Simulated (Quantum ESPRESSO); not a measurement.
# Electron bands of Tl

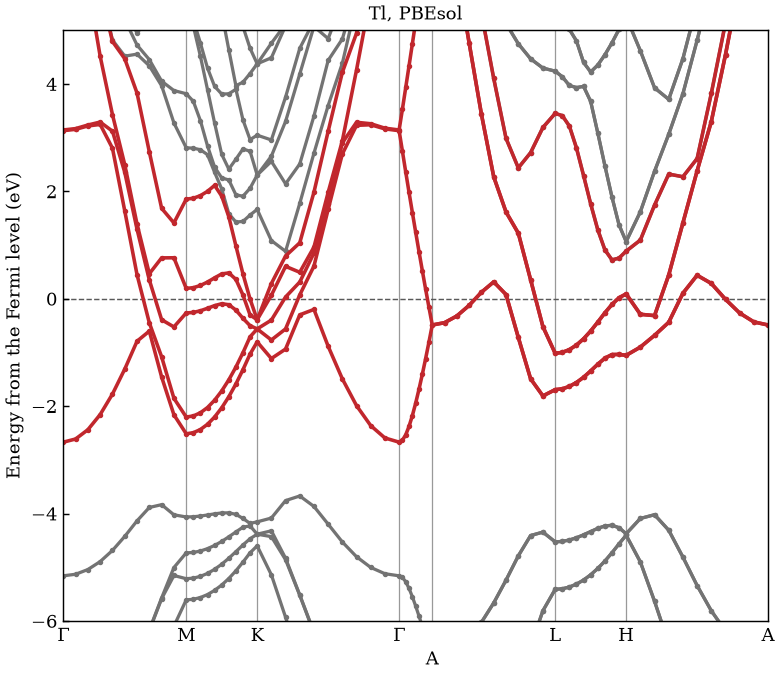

Tl (space group P6₃/mmc, No. 194), a = 3.509 Å and c = 11.266 Å. The bands below were calculated in Quantum ESPRESSO with the PBEsol functional (a plane-wave cutoff of 544 eV and 12 × 12 × 4 k-points). Dots are the computed points. Zero is the Fermi level.

Five bands cross the Fermi level on these lines, so there is no gap. The lowest of them runs from −2.67 eV at Γ to 0.44 eV between H and A (about 50 % of the way from H). Another, higher up, runs from −2.20 eV at M to 3.25 eV between Γ and M (about 30 % of the way from Γ). No spin–orbit coupling is included, which for Tl changes the bands noticeably. The structure is taken as given: this run doesn't tell whether it is the form that the compound takes at room conditions.

Measured cost of this study's runs, whether or not they are used above (Quantum ESPRESSO's pw.x, PBEsol, Tl, 4 atoms, cutoff 544.2 eV), all on 4 MPI ranks of Arm Neoverse V2, shared host:

| run | k-mesh | wall time |
| --- | --- | --- |
| SCF | 12×12×4 | 34 s |
| bands at fixed density | – | 58 s |

Each time is that of one step. Some steps read the files of earlier runs, which need not all be listed here.

[This study's Quantum ESPRESSO runs used version 7.5.]
